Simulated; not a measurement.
# AlH3: a jump into a vacancy on the Al sites

The task, for AlH3: estimate the barrier for vacancy migration on the Al sites.

Method: DFT PBE, scalar-relativistic, plane waves, PAW.

5 further runs of the same task are left out: 2 for a broken database entry, 2 that didn't finish, 1 set aside as unsound or not needed.

### Step 1. The starting structure

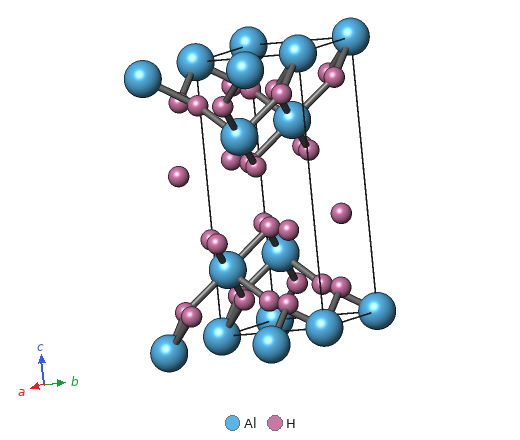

Start, viewed slightly off an axis; aluminium blue, hydrogen pink. 2×1×1 cells are drawn. Atoms on the faces are drawn again on the opposite ones.

The input asks for a charge of -3 e on the cell.

Coordinates:

```cif
data_structure
_symmetry_space_group_name_H-M 'R-3:H'
_symmetry_Int_Tables_number 148
_cell_length_a 4.4885
_cell_length_b 4.4885
_cell_length_c 23.6873
_cell_angle_alpha 90.000
_cell_angle_beta 90.000
_cell_angle_gamma 120.000
_cell_volume 413.28
loop_
_atom_site_label
_atom_site_type_symbol
_atom_site_symmetry_multiplicity
_atom_site_Wyckoff_symbol
_atom_site_fract_x
_atom_site_fract_y
_atom_site_fract_z
_atom_site_occupancy
Al1 Al 3 a 0.00000 0.00000 0.00000 1
Al2 Al 6 c 0.00000 0.00000 0.25000 1
H1 H 18 f 0.95897 0.29230 0.29167 1
H2 H 18 f 0.62563 0.62563 0.12500 1
```

It is built from the cell relaxed beforehand with the same method (8.61 Å³/atom).

### Step 2. Setting up the jump

The supercell lacks one Al atom, at fractional position (0.500, 0.500, 0.500), and holds 15 atoms and a charge of -3 e on a uniform background. Atom 3 (Al), 3.26 Å away, is to jump into the empty site. The cell is fixed.

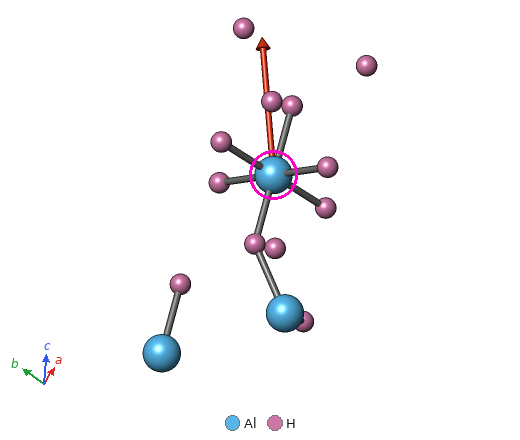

The start: atom 3 is ringed, and the arrow points to the vacancy. Each atom of the cell is drawn once, at one copy chosen for all pictures, so bonds across the cell's faces may be missing.

### Step 3. Relaxing around the vacancy

Contents of input.yaml:

```yaml
crystal:
  lattice:
    - [2.2442294627, 3.8871194533, 0.0]
    - [-2.2442294627, 3.8871194533, 0.0]
    - [0.0, 2.5914129689, 7.8957704682]
  atoms:
    - { symbol: Al, position: [0.0, 0.0, 0.0] }
    - { symbol: Al, position: [0.75, 0.75, 0.75] }
    - { symbol: Al, position: [0.25, 0.25, 0.25] }
    - { symbol: H, position: [0.0006346935, 0.7493653065, 0.875] }
    - { symbol: H, position: [0.5006346935, 0.2493653065, 0.375] }
    - { symbol: H, position: [0.375, 0.0006346935, 0.875] }
    - { symbol: H, position: [0.875, 0.5006346935, 0.375] }
    - { symbol: H, position: [0.7493653065, 0.375, 0.875] }
    - { symbol: H, position: [0.2493653065, 0.875, 0.375] }
    - { symbol: H, position: [0.4993653065, 0.7506346935, 0.625] }
    - { symbol: H, position: [0.9993653065, 0.2506346935, 0.125] }
    - { symbol: H, position: [0.125, 0.4993653065, 0.625] }
    - { symbol: H, position: [0.625, 0.9993653065, 0.125] }
    - { symbol: H, position: [0.7506346935, 0.125, 0.625] }
    - { symbol: H, position: [0.2506346935, 0.625, 0.125] }
total_charge: -3
basis:
  ecutwfc: 420
kpoints:
  mp_grid: { grid: [6, 6, 6] }
hamiltonian:
  xc: pbe
scf:
  occupations: { method: gaussian, width: 0.05 }
output:
  forces: true
  stress: true
  eigenvalues: true
  write_density: true
  write_potential: true
  elf: true
  volumetric_format: npy
relax:
  adjacent_minimum: "off"
  f_tol: 0.02
  max_steps: 50
```

On the command line:

```bash
> dft run input.yaml --threads 4 --pin off --max-ram 9216MiB --backend cpu --events-out ev --progress --plain --runs-dir out
```

What it wrote:

```text
Warning: output.stress: scf.convergence.dr2_threshold = 1e-7 eV (the SCF's general default) is looser than the 1.5e-9 eV advised for a printed stress (1e-10 eV for each atom of the cell: 15). What an SCF threshold leaves in a stress goes as its square root, and in the free energy as the threshold itself, and one threshold admits the most on a small cell: of the crystals measured, under no hybrid functional and no lock of the moments, on runs that ended without the residual-converged pass, on stresses that held no estimate of that error, the worst erred by over 100 MPa in a component at 1e-7 eV an atom and by under 5 at 1e-10. Every solve of this run answers to scf.convergence.dr2_threshold, and the tensor of one is reported: a single SCF on the reported geometry and on this run's grids (its basis.xc_grid and basis.ecutrho_ratio typed), with scf.convergence.dr2_threshold at 1.5e-9 eV or tighter, prints it and tightens no other solve. Else set scf.convergence.dr2_threshold to 1.5e-9 eV or tighter. The threshold is an SCF's pass mark: one that does not reach it within its budget of iterations ends unconverged, or closes short of it on a stop that the run arms, and scf.convergence.dr2_threshold's page says what that costs each kind of run
Warning: RAYON_NUM_THREADS=4 ignored (pool sized by the plan → 4); use --threads N
Engine: dft, x86_64-unknown-linux-gnu
Pseudopotentials: kind: paw
Pseudopotential: Al, paw, valence charge 3, recommended cutoff 420 eV (normal), Al.paw
Pseudopotential: H, paw, valence charge 1, recommended cutoff 420 eV (normal), H.paw
Functional definition: PBE
  parameter kappa = 0.804
  parameter beta = 0.06672455060314922
  exchange = pbe_x(kappa = kappa, mu = beta*pi^2/3)
  correlation = pbe_c(beta = beta)
Crystal: 15 atoms, lattice volume = 137.759 Å³
Basis set: ecut = 420 eV, 2703 PW (Γ), exchange–correlation on 64×64×120 points (8 copies of the dense FFT grid, shifted against one another)
Bands: 27, of which v1, the nominal top of the filled ones, is band 12 counted from 1 (11 counted from 0)
Symmetry: 6 space group operations
Space group: R-3 (ITA 148), of the structure as read, at distance tolerance 5.2e-5 Å
k-points: 40 of 216
Non-local potential: Al, projectors of the file, l = 0: 2, l = 1: 2, l = 2: 1
Non-local potential: H, projectors of the file, l = 0: 2, l = 1: 1
PAW form: soft (Blöchl's): semilocal exchange-correlation on the pseudo side does not see the compensation charge
PAW one-centre angular grid: Al, 110 points (default); XC on 64 Gauss nodes
PAW one-centre angular grid: H, 110 points (default); XC on 64 Gauss nodes
Initial density: superposition of atomic densities (neutral atoms scaled as one to the charged cell's electrons: chi_scale 0, normalization atom), corrected by the library's trained network
Initial wavefunctions: pseudopotential atomic-orbital guess
Functional: x = pbe(κ = 0.804, μ = 0.2195149727645171), c = pbe(β = 0.06672455060314922)
SCF iter   1: F=—  HF=-1796.059561 eV  |F-HF|=—  |Δ(HF+E_count)|=         —  Δρ=3.53e-2  dr2=8.09e0  ethr=1.77e-3  ⟨swp⟩=6.0  Hψ=6037  notcnv=0  defer=116
preconditioner: auto → Resta (q_TF=auto, 2.039 Å⁻¹)  ε∞=3.0  [insulator: Δε(μ)=2.678 eV  Ē_g=10.997 eV  σ=0.050 eV  W_gap=1.00  n_scr=22 (ndim 8)  ℏωp=15.5 eV  f_vac=0.000  D(μ)=0.00/eV (n_scr^D=0)  ε∞_Penn≈3.0]
SCF iter   2: F=—  HF=-1793.849247 eV  |F-HF|=—  |Δ(HF+E_count)|=    2.21e0  Δρ=1.18e-2  dr2=7.34e-1  ethr=1.77e-3  ⟨swp⟩=3.5  Hψ=2273  notcnv=0  defer=346
SCF iter   3: F=—  HF=-1793.646962 eV  |F-HF|=—  |Δ(HF+E_count)|=   2.02e-1  Δρ=6.27e-3  dr2=4.77e-2  ethr=1.77e-3  ⟨swp⟩=2.2  Hψ=1652  notcnv=0  defer=354
SCF iter   4: F=—  HF=-1793.644770 eV  |F-HF|=—  |Δ(HF+E_count)|=   2.19e-3  Δρ=1.39e-3  dr2=1.23e-2  ethr=1.99e-4  ⟨swp⟩=2.0  Hψ=1180  notcnv=0  defer=354
SCF iter   5: F=—  HF=-1793.642203 eV  |F-HF|=—  |Δ(HF+E_count)|=   2.57e-3  Δρ=3.16e-4  dr2=3.47e-4  ethr=5.13e-5  ⟨swp⟩=2.3  Hψ=934  notcnv=0  defer=354
SCF iter   6: F=—  HF=-1793.642220 eV  |F-HF|=—  |Δ(HF+E_count)|=   1.69e-5  Δρ=4.93e-5  dr2=3.87e-6  ethr=4.17e-8  ⟨swp⟩=16.1  Hψ=11044  notcnv=0
SCF iter   7: F=-1793.642223 eV  HF=-1793.642223 eV  |F-HF|=8.89e-9  |Δ(HF+E_count)|=   3.69e-6  Δρ=9.41e-6  dr2=2.18e-7  ethr=1.61e-8  ⟨swp⟩=8.7  Hψ=6077  notcnv=0
SCF 1 converged in 7 iterations: F = -1793.642223 eV  dr2 = 2.18e-7
relax step   1: F+E_penalty+E_count = -1793.64222326 eV  Δ(F+E_penalty+E_count) = +0.000e0 eV  max|allowed force component| = 3.724e0 eV/Å  Δτ_max = 0.0000 Å  (7 SCF iters, dr2 threshold 1.00e-5 eV, accepted)
Initial density: handed on by an earlier stage of this run
Initial wavefunctions: those handed on with the density
iter 1 solved again at ethr=1.66e-3 eV; its pass at ethr=3.10e-3 eV (dr2=3.97e-1 eV) is discarded
SCF iter   1: F=—  HF=-1794.850467 eV  |F-HF|=—  |Δ(HF+E_count)|=         —  Δρ=1.29e-2  dr2=3.97e-1  ethr=1.66e-3  ⟨swp⟩=1.0  Hψ=5092  notcnv=0  defer=200
preconditioner: auto → Resta (q_TF=auto, 2.039 Å⁻¹)  ε∞=3.0  [insulator: Δε(μ)=1.764 eV  Ē_g=11.038 eV  σ=0.050 eV  W_gap=1.00  n_scr=22 (ndim 8)  ℏωp=15.5 eV  f_vac=0.000  D(μ)=0.00/eV (n_scr^D=0)  ε∞_Penn≈3.0]
SCF iter   2: F=—  HF=-1794.764388 eV  |F-HF|=—  |Δ(HF+E_count)|=   8.61e-2  Δρ=6.28e-3  dr2=5.75e-2  ethr=1.65e-3  ⟨swp⟩=2.6  Hψ=1157  notcnv=0  defer=201
SCF iter   3: F=—  HF=-1794.754383 eV  |F-HF|=—  |Δ(HF+E_count)|=   1.00e-2  Δρ=9.74e-4  dr2=1.00e-3  ethr=2.39e-4  ⟨swp⟩=2.6  Hψ=1662  notcnv=0  defer=330
SCF iter   4: F=—  HF=-1794.754731 eV  |F-HF|=—  |Δ(HF+E_count)|=   3.47e-4  Δρ=1.93e-4  dr2=5.92e-5  ethr=4.18e-6  ⟨swp⟩=2.5  Hψ=1334  notcnv=0  defer=330
SCF iter   5: F=-1794.754770 eV  HF=-1794.754769 eV  |F-HF|=9.56e-7  |Δ(HF+E_count)|=   3.84e-5  Δρ=2.74e-5  dr2=1.40e-6  ethr=2.47e-7  ⟨swp⟩=16.4  Hψ=8784  notcnv=0
SCF 2 converged in 5 iterations: F = -1794.754770 eV  dr2 = 1.40e-6
  Residual-converged pass: ⟨swp⟩=1.1  Hψ=1242  notcnv=0  max |occ|·‖R‖ = 7.1e-9 eV (tolerance 1.0e-8 eV)  dr2=1.40e-6  dr2_onsite=4.87e-8  max |Δocc| = 1.0e-180
relax step   2: F+E_penalty+E_count = -1794.75476996 eV  Δ(F+E_penalty+E_count) = -1.113e0 eV  max|allowed force component| = 8.899e-1 eV/Å  Δτ_max = 0.1948 Å  (5 SCF iters, dr2 threshold 1.00e-4 eV, accepted)
SCF iter   1: F=—  HF=-1794.867658 eV  |F-HF|=—  |Δ(HF+E_count)|=         —  Δρ=5.98e-3  dr2=7.43e-2  ethr=1.58e-3  ⟨swp⟩=3.9  Hψ=3366  notcnv=0  defer=316
preconditioner: auto → Resta (q_TF=auto, 2.039 Å⁻¹)  ε∞=3.0  [insulator: Δε(μ)=2.139 eV  Ē_g=11.059 eV  σ=0.050 eV  W_gap=1.00  n_scr=22 (ndim 8)  ℏωp=15.5 eV  f_vac=0.000  D(μ)=0.00/eV (n_scr^D=0)  ε∞_Penn≈3.0]
SCF iter   2: F=—  HF=-1794.851117 eV  |F-HF|=—  |Δ(HF+E_count)|=   1.65e-2  Δρ=3.09e-3  dr2=1.31e-2  ethr=3.09e-4  ⟨swp⟩=2.0  Hψ=1594  notcnv=0  defer=316
SCF iter   3: F=—  HF=-1794.848968 eV  |F-HF|=—  |Δ(HF+E_count)|=   2.15e-3  Δρ=5.54e-4  dr2=3.66e-4  ethr=5.47e-5  ⟨swp⟩=2.3  Hψ=1222  notcnv=0  defer=317
SCF iter   4: F=-1794.849056 eV  HF=-1794.849046 eV  |F-HF|=1.03e-5  |Δ(HF+E_count)|=   7.78e-5  Δρ=9.80e-5  dr2=1.24e-5  ethr=2.06e-7  ⟨swp⟩=13.8  Hψ=8732  notcnv=0
SCF 3 converged in 4 iterations: F = -1794.849056 eV  dr2 = 1.24e-5
relax step   3: F+E_penalty+E_count = -1794.84905643 eV  Δ(F+E_penalty+E_count) = -9.429e-2 eV  max|allowed force component| = 1.223e-1 eV/Å  Δτ_max = 0.0599 Å  (4 SCF iters, dr2 threshold 4.95e-5 eV, accepted)
SCF iter   1: F=—  HF=-1794.852819 eV  |F-HF|=—  |Δ(HF+E_count)|=         —  Δρ=1.06e-3  dr2=1.38e-3  ethr=1.03e-4  ⟨swp⟩=2.8  Hψ=2469  notcnv=0  defer=318
preconditioner: auto → Resta (q_TF=auto, 2.039 Å⁻¹)  ε∞=3.0  [insulator: Δε(μ)=2.218 eV  Ē_g=11.043 eV  σ=0.050 eV  W_gap=1.00  n_scr=22 (ndim 8)  ℏωp=15.5 eV  f_vac=0.000  D(μ)=0.00/eV (n_scr^D=0)  ε∞_Penn≈3.0]
SCF iter   2: F=—  HF=-1794.852532 eV  |F-HF|=—  |Δ(HF+E_count)|=   2.87e-4  Δρ=5.39e-4  dr2=2.99e-4  ethr=5.76e-6  ⟨swp⟩=1.0  Hψ=1400  notcnv=0  defer=318
SCF iter   3: F=—  HF=-1794.852473 eV  |F-HF|=—  |Δ(HF+E_count)|=   5.91e-5  Δρ=4.13e-5  dr2=2.12e-6  ethr=1.25e-6  ⟨swp⟩=2.0  Hψ=1224  notcnv=0  defer=318
SCF iter   4: F=-1794.852473 eV  HF=-1794.852473 eV  |F-HF|=6.97e-8  |Δ(HF+E_count)|=   2.30e-7  Δρ=1.01e-5  dr2=1.34e-7  ethr=3.90e-9  ⟨swp⟩=13.2  Hψ=7267  notcnv=0
SCF 4 converged in 4 iterations: F = -1794.852473 eV  dr2 = 1.34e-7
relax step   4: F+E_penalty+E_count = -1794.85247313 eV  Δ(F+E_penalty+E_count) = -3.417e-3 eV  max|allowed force component| = 1.150e-2 eV/Å  Δτ_max = 0.0099 Å  (4 SCF iters, dr2 threshold 9.35e-7 eV, accepted)
iter 1 solved again at ethr=5.69e-10 eV; its pass at ethr=3.10e-3 eV (dr2=1.37e-7 eV) is discarded
SCF iter   1: F=—  HF=-1794.852470 eV  |F-HF|=—  |Δ(HF+E_count)|=         —  Δρ=1.02e-5  dr2=1.37e-7  ethr=5.69e-10  ⟨swp⟩=1.0  Hψ=3120  notcnv=0
preconditioner: auto → Resta (q_TF=auto, 2.039 Å⁻¹)  ε∞=3.0  [insulator: Δε(μ)=2.209 eV  Ē_g=11.044 eV  σ=0.050 eV  W_gap=1.00  n_scr=22 (ndim 8)  ℏωp=15.5 eV  f_vac=0.000  D(μ)=0.00/eV (n_scr^D=0)  ε∞_Penn≈3.0]
SCF iter   2: F=-1794.852473 eV  HF=-1794.852473 eV  |F-HF|=3.25e-8  |Δ(HF+E_count)|=   3.57e-6  Δρ=5.89e-6  dr2=4.83e-8  ethr=4.17e-10  ⟨swp⟩=6.0  Hψ=4489  notcnv=0
SCF 5 converged in 2 iterations: F = -1794.852473 eV  dr2 = 4.83e-8
relax step   5: F+E_penalty+E_count = -1794.85247315 eV  Δ(F+E_penalty+E_count) = -1.048e-8 eV  max|allowed force component| = 1.150e-2 eV/Å  Δτ_max = 0.0000 Å  (2 SCF iters, accepted)
SCF converged after 2 iterations
Free energy (F): -1794.852473 eV
Harris-Foulkes:  -1794.852473 eV  (|F-HF|=3.25e-8)
Internal energy: -1794.852473 eV  (E = F + TS)
E sigma→0 (E₀):  -1794.852473 eV
Fermi energy:    1.450981 eV
--- Per-component energies (eV) ---
  E_band       = -68.751277
  E_kinetic    = 267.425497
  E_local      = -234.100988  (includes V_loc(G=0)·N_el)
  E_nonlocal   = 52.385388
  E_hartree    = 62.697623
  E_xc         = -252.540525
  E_vxc        = -259.095761  (∫ρ·V_xc dr)
  E_paw        = -1410.399534  (= ΣΔE_a)
  E_vpaw       = -20.745493  (= ΣTr[D̂ρ^β])
  E_aug_tail   = -0.016127  (compensation charges beyond the density's cutoff)
  E_ewald      = -280.303808
  E_smearing   = -0.000000  (= −TS)
  E_closure    = 0.000000  (closes the sum)
  E_deformation_potential = -24.365308  (in the stress; not in F)
  Σ components = -1794.852473   (vs F -1794.852473, Δ=0.00e0)
--- Forces (eV/Å), atoms counted from 1 ---
  atom   1  Al     0.00000000    -0.00000000     0.00000000
  atom   2  Al     0.00000000    -0.00000000    -0.00582121
  atom   3  Al    -0.00000000     0.00000000     0.00582121
  atom   4  H      0.00750817    -0.00183895     0.00106788
  atom   5  H      0.01150018    -0.00071734     0.00057256
  atom   6  H     -0.00216151     0.00742174     0.00106788
  atom   7  H     -0.00512886     0.01031812     0.00057256
  atom   8  H     -0.00534667    -0.00558279     0.00106788
  atom   9  H     -0.00637132    -0.00960078     0.00057256
  atom  10  H     -0.01150018     0.00071734    -0.00057256
  atom  11  H     -0.00750817     0.00183895    -0.00106788
  atom  12  H      0.00512886    -0.01031812    -0.00057256
  atom  13  H      0.00216151    -0.00742174    -0.00106788
  atom  14  H      0.00637132     0.00960078    -0.00057256
  atom  15  H      0.00534667     0.00558279    -0.00106788
  max |Σ_I F_I| component: 1.73e-18 eV/Å
--- Stress (GPa, compression-positive) ---
       -7.334390       0.000019      -0.000000
       -0.000019      -7.334390       0.000000
       -0.000000       0.000000      -4.502233
  P = ⅓ Tr σ = -6.3903 GPa (-63.903 kbar)
--- Band table (eV; the first three rows and the last of 40) ---
  k-point 0: bands = ["-8.9564", "-6.6822", "-5.1749", "-2.3545", "-2.3545", "-1.8047", "-1.5386", "-1.5386", "-0.0066", "-0.0066", "0.2600", "0.2600", "2.5543", "4.3804", "5.3115", "6.4982", "6.4982", "6.9554", "6.9554", "7.1645", "7.7290", "8.4410", "8.8915", "8.8915", "9.0607", "9.0607", "10.4403"]
  k-point 1: bands = ["-8.9386", "-6.8261", "-4.9062", "-2.3591", "-2.3591", "-2.0662", "-1.5310", "-1.5310", "-0.0028", "-0.0028", "0.2543", "0.2543", "2.7186", "4.3755", "5.4699", "6.3896", "6.3896", "7.0761", "7.0761", "7.1281", "7.5615", "8.5262", "8.5262", "8.6511", "9.5680", "9.5680", "9.7687"]
  k-point 2: bands = ["-8.9006", "-7.0518", "-4.3097", "-2.6843", "-2.3678", "-2.3678", "-1.5160", "-1.5160", "0.0072", "0.0072", "0.2405", "0.2405", "2.9991", "4.3964", "5.8951", "6.3221", "6.3221", "6.9974", "6.9974", "7.0627", "7.2263", "8.6942", "8.6942", "8.7696", "9.2287", "9.7524", "9.7524"]
  k-point 39: bands = ["-6.6455", "-6.0857", "-6.0797", "-3.9251", "-3.6687", "-3.6601", "-2.3230", "-2.1206", "-0.9886", "-0.8467", "-0.0366", "0.0151", "5.5331", "5.7280", "6.2374", "6.5753", "6.8910", "7.2951", "8.2620", "8.3721", "8.8952", "9.1010", "9.7090", "9.9496", "10.7136", "11.2361", "11.3973"]
--- Relaxed structure (5 steps of the walk, 5 accepted, 0 SCFs on fresh bases) ---
  F+E_penalty+E_count = -1794.85247315 eV   max|allowed force component| = 1.150e-2 eV/Å
  atoms:
    - { symbol: Al, position: [-6.605534790584853e-19, 3.1532194936975647e-19, 4.1743546340788803e-19] }
    - { symbol: Al, position: [0.7575233289961318, 0.7575233289961318, 0.7274300130116041] }
    - { symbol: Al, position: [0.24247667100386805, 0.24247667100386805, 0.27256998698839563] }
    - { symbol: H, position: [-0.009290269849148602, 0.7435498900686928, 0.8852975220010229] }
    - { symbol: H, position: [0.5272325867166815, 0.24293848121554584, 0.35577748126455105] }
    - { symbol: H, position: [0.3804428577794326, -0.009290269849148658, 0.885297522001023] }
    - { symbol: H, position: [0.8740514508032213, 0.5272325867166816, 0.35577748126455094] }
    - { symbol: H, position: [0.7435498900686928, 0.3804428577794325, 0.885297522001023] }
    - { symbol: H, position: [0.2429384812155458, 0.8740514508032212, 0.35577748126455105] }
    - { symbol: H, position: [0.47276741328331817, 0.757061518784454, 0.6442225187354489] }
    - { symbol: H, position: [1.0092902698491484, 0.2564501099313071, 0.11470247799897691] }
    - { symbol: H, position: [0.12594854919677848, 0.4727674132833184, 0.6442225187354488] }
    - { symbol: H, position: [0.6195571422205672, 1.0092902698491486, 0.11470247799897693] }
    - { symbol: H, position: [0.7570615187844539, 0.12594854919677836, 0.6442225187354489] }
    - { symbol: H, position: [0.256450109931307, 0.6195571422205671, 0.11470247799897693] }
```

Run time: 11 s. Hardware: 4 threads of Intel Xeon Platinum 8259CL at 2.50GHz (Skylake/Cascade Lake), shared host; peak memory 0.63 GiB.

Step by step:

| step | energy from step 1 (eV/cell) | largest force component (eV/Å) |
| --- | --- | --- |
| 1 | 0.0000 | 3.7241 |
| 2 | -1.1125 | 0.8899 |
| 3 | -1.2068 | 0.1223 |
| 4 | -1.2102 | 0.0115 |
| 5 | -1.2102 | 0.0115 |

Step 1 is the start.

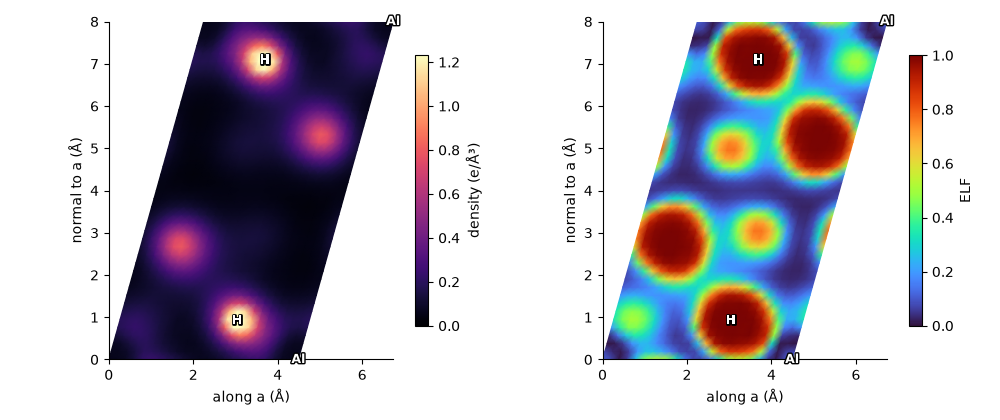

Density (left) and ELF (right) in a lattice plane of the grid's cell (edges 4.49 and 8.31 Å, at 0.000 of the third edge), which holds Al and H. Only atoms in the plane are labelled; the density scale stops at 1.23 e/Å³. Both are smooth fields of the valence electrons: close to the nuclei they are not physical.

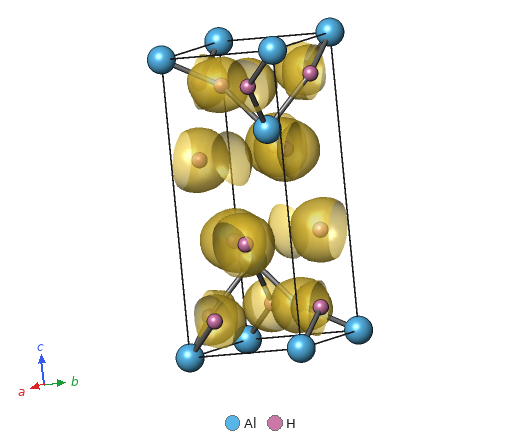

Surface of ELF = 0.85, drawn in one cell.

Maxima of ELF outside the ion cores: 1.00 at H.

[end of part 1 of 3]
